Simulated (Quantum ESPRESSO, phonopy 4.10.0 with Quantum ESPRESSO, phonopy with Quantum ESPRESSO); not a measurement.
# MgS (Niningerite): two roads to the force constants, part 4 of 4

Wanted: force constants of MgS (Niningerite) by two methods.

Quantum ESPRESSO 7.5; DFT LDA, scalar-relativistic, plane waves, PseudoDojo norm-conserving pseudopotentials.

So far. Step 9 (Zone-centre analysis): The rule moves no optical mode by more than 0.1 cm⁻¹. Step 12 (The LO-TO splitting (1 0 0)): The field moves one mode, from 251 to 402 cm⁻¹; the others stay. The relaxed cell has a = 5.132 Å (conventional setting).

### 16. Force constants by phonopy

Forces over shifts give the constants, and symmetry fills in the rest; only wavevectors that fit the supercell are exact.

This step: DFT LDA, scalar-relativistic, plane waves, PseudoDojo norm-conserving pseudopotentials (phonopy 4.10.0 with Quantum ESPRESSO 7.5).

File phonons.py:

```python
import numpy as np
from ase.io import read
from phonopy import Phonopy
from phonopy.structure.atoms import PhonopyAtoms

cell = PhonopyAtoms(symbols=['Mg', 'S'],
                    cell=[[-2.56620645, 0.0, 2.56620645], [0.0, 2.56620645, 2.56620645], [-2.56620645, 2.56620645, 0.0]],
                    scaled_positions=[[0.0, 0.0, 0.0], [0.5, 0.5, 0.5]])
ph = Phonopy(cell, supercell_matrix=np.diag([2, 2, 2]), primitive_matrix=np.eye(3))
ph.generate_displacements(distance=0.02)
n = len(ph.supercells_with_displacements)
print('displaced supercells:', n, 'of', len(ph.supercell), 'atoms')
forces = np.array([read(f'disp-{i + 1:03d}.out', format='espresso-out').get_forces() for i in range(n)])
ph.forces = forces - forces.mean(axis=1, keepdims=True)
ph.produce_force_constants()
ph.symmetrize_force_constants()
ph.run_mesh([2, 2, 2], is_gamma_center=True)
for q, w, f in zip(ph.mesh.qpoints, ph.mesh.weights, ph.mesh.frequencies):
    print('q', np.round(q, 4), 'weight', w, 'THz', np.round(f, 3))
ph.run_mesh([15, 15, 15], is_gamma_center=True)
ph.run_thermal_properties(temperatures=[100, 300, 600, 900], cutoff_frequency=0.05)
for t, F, S, C in zip(*ph.thermal_properties.thermal_properties):
    print(f'T {t:.0f} K  F {F:.3f} kJ/mol  S {S:.3f} J/K/mol  Cv {C:.3f} J/K/mol')
```

Run with:

```sh
$ python phonons.py
```

The log of the run:

```text
displaced supercells: 2 of 16 atoms
q [0. 0. 0.] weight 1 THz [-0.    -0.     0.     7.526  7.526  7.526]
q [-0.5  0.   0. ] weight 4 THz [ 5.519  5.519  6.291  6.291  8.967 11.022]
q [-0.5 -0.5  0. ] weight 3 THz [3.74  3.74  5.55  8.317 8.317 9.394]
T 100 K  F 7.801 kJ/mol  S 11.180 J/K/mol  Cv 22.938 J/K/mol
T 300 K  F 1.287 kJ/mol  S 50.759 J/K/mol  Cv 44.976 J/K/mol
T 600 K  F -19.345 kJ/mol  S 83.439 J/K/mol  Cv 48.579 J/K/mol
T 900 K  F -47.550 kJ/mol  S 103.300 J/K/mol  Cv 49.295 J/K/mol
```

Numbers from this step:

| Quantity | Value |
| --- | --- |
| mean frequency | 228.9 cm⁻¹ |
| Debye temperature (second moment) | 446 K |
| logarithmic mean frequency | 216.5 cm⁻¹ |
| lowest mode on the q mesh (acoustic ones at the zone centre apart) | 124.8 cm⁻¹ |
| zero-point energy per atom | 42.58 meV |
| vibrational entropy at 300 K | 25.32 J/(mol atoms K) |

No LO-TO term; unit eigenvectors of the mass-weighted matrix. The modes at Γ (shares of kinetic energy by element, %):

```tsv
mode	frequency (cm⁻¹)	symmetry	Mg %	S %
1	0.0	T1u	43	57
2	0.0	T1u	43	57
3	0.0	T1u	43	57
4	251.0	T1u	57	43
5	251.0	T1u	57	43
6	251.0	T1u	57	43
```

Frequencies (cm⁻¹) at each irreducible wavevector; negative means imaginary. Frequencies by wavevector:

```tsv
q (fractions)	star	mode 1	mode 2	mode 3	mode 4	mode 5	mode 6
0 0 0	1	0	0	0	251	251	251
-0.5 0 0	4	184.1	184.1	209.9	209.9	299.1	367.7
-0.5 -0.5 0	3	124.8	124.8	185.1	277.4	277.4	313.4
```

Phonopy, LO-TO term from ph.x's tensors. The phonon branches at the labelled points (cm⁻¹):

```tsv
point	branch 1	branch 2	branch 3	branch 4	branch 5	branch 6
Γ	0	0	0	251	251	402
X	125	125	185	277	277	313
U	135	180	214	257	289	307
jump to K	135	180	214	257	289	307
Γ	0	0	0	251	251	402
L	184	184	210	210	299	368
W	167	167	227	231	300	300
X	125	125	185	277	277	313
```

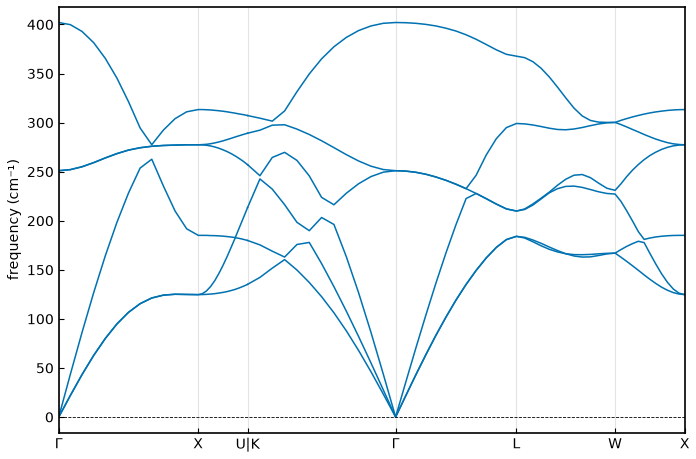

Phonon branches along the path.

The phonon density of states has structure finer than the step of the table below, so its rows give means over 25 cm⁻¹, whole bins alone (the curve runs from -10 to 424 cm⁻¹). Peaks (cm⁻¹: height): Mg 181.0: 0.0157, 208.2: 0.0132, 271.0: 0.0149, 292.8: 0.0177, 306.5: 0.0160, 320.1: 0.00819; S 172.8: 0.0172, 271.0: 0.0198, 292.8: 0.0287.

Phonopy on the run's constants, 19x19x19 mesh, Gaussian sigma 3.1 cm-1. Phonon density of states against wavenumber; means over each step; values in 1/cm⁻¹/cell:

```tsv
wavenumber (cm⁻¹)	Mg	S
25	7.9e-5	1.1e-4
50	3.6e-4	4.9e-4
75	8.8e-4	0.00125
100	0.00206	0.00302
125	0.00771	0.00915
150	0.0124	0.0140
175	0.0144	0.0157
200	0.0111	0.0102
225	0.0110	0.0112
250	0.0131	0.0134
275	0.0137	0.0181
300	0.0144	0.0172
325	0.00678	0.00193
350	0.00635	0.00168
375	0.00457	0.00188
400	0.00113	7.3e-4
```

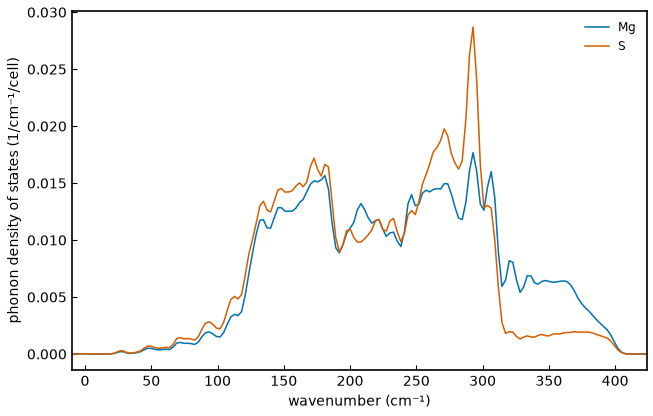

Phonon density of states against wavenumber.

Harmonic thermodynamic functions per atom, summed by phonopy over a mesh off the zone centre; melting is ignored. Thermodynamic functions:

```tsv
T (K)	F_vib (meV/atom)	S (J/mol-atom/K)	C_V (J/mol-atom/K)
0	42.58	0	0
50	42.47	0.943	3
100	40.87	5.654	11.39
200	29.13	16.71	19.79
300	7.13	25.32	22.42
400	-22.68	31.94	23.47
500	-58.61	37.23	23.98
600	-99.55	41.63	24.27
700	-144.7	45.39	24.45
800	-193.5	48.66	24.56
900	-245.4	51.56	24.64
1000	-300.2	54.16	24.7
```

The path and the densities of states were interpolated afterwards from the same force constants, with ph.x's ε∞ and Born charges for the LO-TO term.

### 17. Side by side: QE ph.x and QE displaced cells

Numbers from this step:

```
root-mean-square difference             : 0.06 cm⁻¹
largest difference                      : 0.09 cm⁻¹
root-mean-square difference on the path : 0.1 cm⁻¹
largest difference on the path          : 0.2 cm⁻¹
```

The two runs side by side. Further quantities:

```tsv
quantity	QE ph.x	QE displaced cells
CPU time (s, shared host)	590	550
```

The interpolated bands of the two lie on top of each other.

At the solved wavevectors the largest difference (acoustic modes at Γ apart) is 0.02 % of the highest mode.

### 18. Summary of results

```yaml
space_group_after_relaxation: Fm-3m
volume_per_atom: 16.9 Å³
gap_on_the_k_mesh: 2.64 eV
highest_optical_zone_centre_mode_no_lo_to_term: 251.0 cm⁻¹
highest_mode_moved_by_the_lo_to_term_probably_not_converged_in_the_k_mesh: 402.0 cm⁻¹
mean_high_frequency_dielectric_constant_probably_not_converged_in_the_k_mesh: 5.86
largest_born_charge_in_size_third_of_the_trace_probably_not_converged_in_the_k_mesh: 2.38 e
mean_static_dielectric_constant_probably_not_converged_in_the_k_mesh: 15.0
q_mesh: 2×2×2
lowest_mode_on_the_q_mesh_acoustic_ones_at_the_zone_centre_apart: 124.7 cm⁻¹
zero_point_energy_per_atom: 42.6 meV
heat_capacity_at_300_k: 22.4 J/(mol atoms K)
vibrational_entropy_at_300_k: 25.3 J/(mol atoms K)
imaginary_modes_on_the_q_mesh: none
```

What this shows: QE ph.x and QE displaced cells agree to 0.09 cm⁻¹ (0.02 % of the highest mode compared) on all solved modes but the acoustic ones at Γ, without the LO-TO term. MgS (Niningerite) is dynamically stable on the 2×2×2 mesh; its spectrum reaches 402 cm⁻¹. At the LDA level the optical modes of MgS (Niningerite) at the zone centre (no LO-TO term) lie at 251 cm⁻¹. Along the directions run, the highest mode that the macroscopic field moves lies at 402 cm⁻¹. Lattice motion raises the mean dielectric constant from 5.855 to 15.02. The Born charges miss their sum rule by 0.082 e, a sign that the k mesh or the cutoff is short for the field response. ε∞, the Born charges and what follows from them are probably not converged in the k mesh. The Lyddane-Sachs-Teller relation holds: (ωLO/ωTO)² is 2.57 and ε₀/ε∞ is 2.57. These are harmonic frequencies at zero temperature: anharmonic shifts and linewidths and thermal expansion are left out. The q mesh stands for a supercell only 7.3 Å across, so branches between the solved wavevectors are rough.

Wall times in the study that this comes from, which may hold more runs than are used here (LDA, MgS), on shared hosts:

| program | run | atoms | k-mesh | cutoff | q-mesh | supercell | hardware | runs | wall time |
| --- | --- | --- | --- | --- | --- | --- | --- | --- | --- |
| Quantum ESPRESSO's pw.x | SCF | 2 | 6×6×6 | 84 Ry | – | – | 2 MPI ranks of Intel Xeon Platinum 8375C at 2.90GHz (Ice Lake) | 2 | 4.2 to 5.5 s each |
| Quantum ESPRESSO's pw.x | cell relaxation | 2 | 6×6×6 | 101 Ry | – | – | 2 MPI ranks of Intel Xeon Platinum 8375C at 2.90GHz (Ice Lake) | 1 | 21 s |
| Quantum ESPRESSO's ph.x | phonons by linear response | 2 | 6×6×6 | 84 Ry | 2×2×2 | – | 2 MPI ranks of Intel Xeon Platinum 8375C at 2.90GHz (Ice Lake) | 1 | 4.8 min |
| Quantum ESPRESSO's q2r.x | real-space force constants | 2 | 6×6×6 | 84 Ry | 2×2×2 | – | 1 thread of Intel Xeon Platinum 8375C at 2.90GHz (Ice Lake) | 1 | 0.62 s |
| Quantum ESPRESSO's matdyn.x | phonon dispersion | 2 | 6×6×6 | 84 Ry | 2×2×2 | – | 1 thread of Intel Xeon Platinum 8375C at 2.90GHz (Ice Lake) | 3 | 0.6 to 0.61 s each |
| Quantum ESPRESSO's matdyn.x | phonon density of states | 2 | 6×6×6 | 84 Ry | 2×2×2 | – | 1 thread of Intel Xeon Platinum 8375C at 2.90GHz (Ice Lake) | 1 | 4.2 s |
| Quantum ESPRESSO's dynmat.x | zone-centre modes, IR and Raman | 2 | 6×6×6 | 84 Ry | – | – | 1 thread of Intel Xeon Platinum 8375C at 2.90GHz (Ice Lake) | 3 | 0.58 s each |
| Quantum ESPRESSO's pw.x | SCF | 16 in the unit cell | 3×3×3 | 84 Ry | – | 2×2×2 | 1 thread of Intel Xeon Platinum 8375C at 2.90GHz (Ice Lake) | 2 | 4.3 to 4.9 min each |

Each time is that of one step. Some steps read the files of earlier runs, which need not all be listed here.

[Host names and launcher messages were left out of these logs when they were recorded.]

[Logs are printed without paths, hosts, clocks, repeated set-up lines and the standing remarks that a program may print on its own settings, such as how far it seeks lower states.]

[Hosts, paths, dates, database ids (printed as entryN), source tags and the programs' standing remarks are cut or masked in the printed files.]
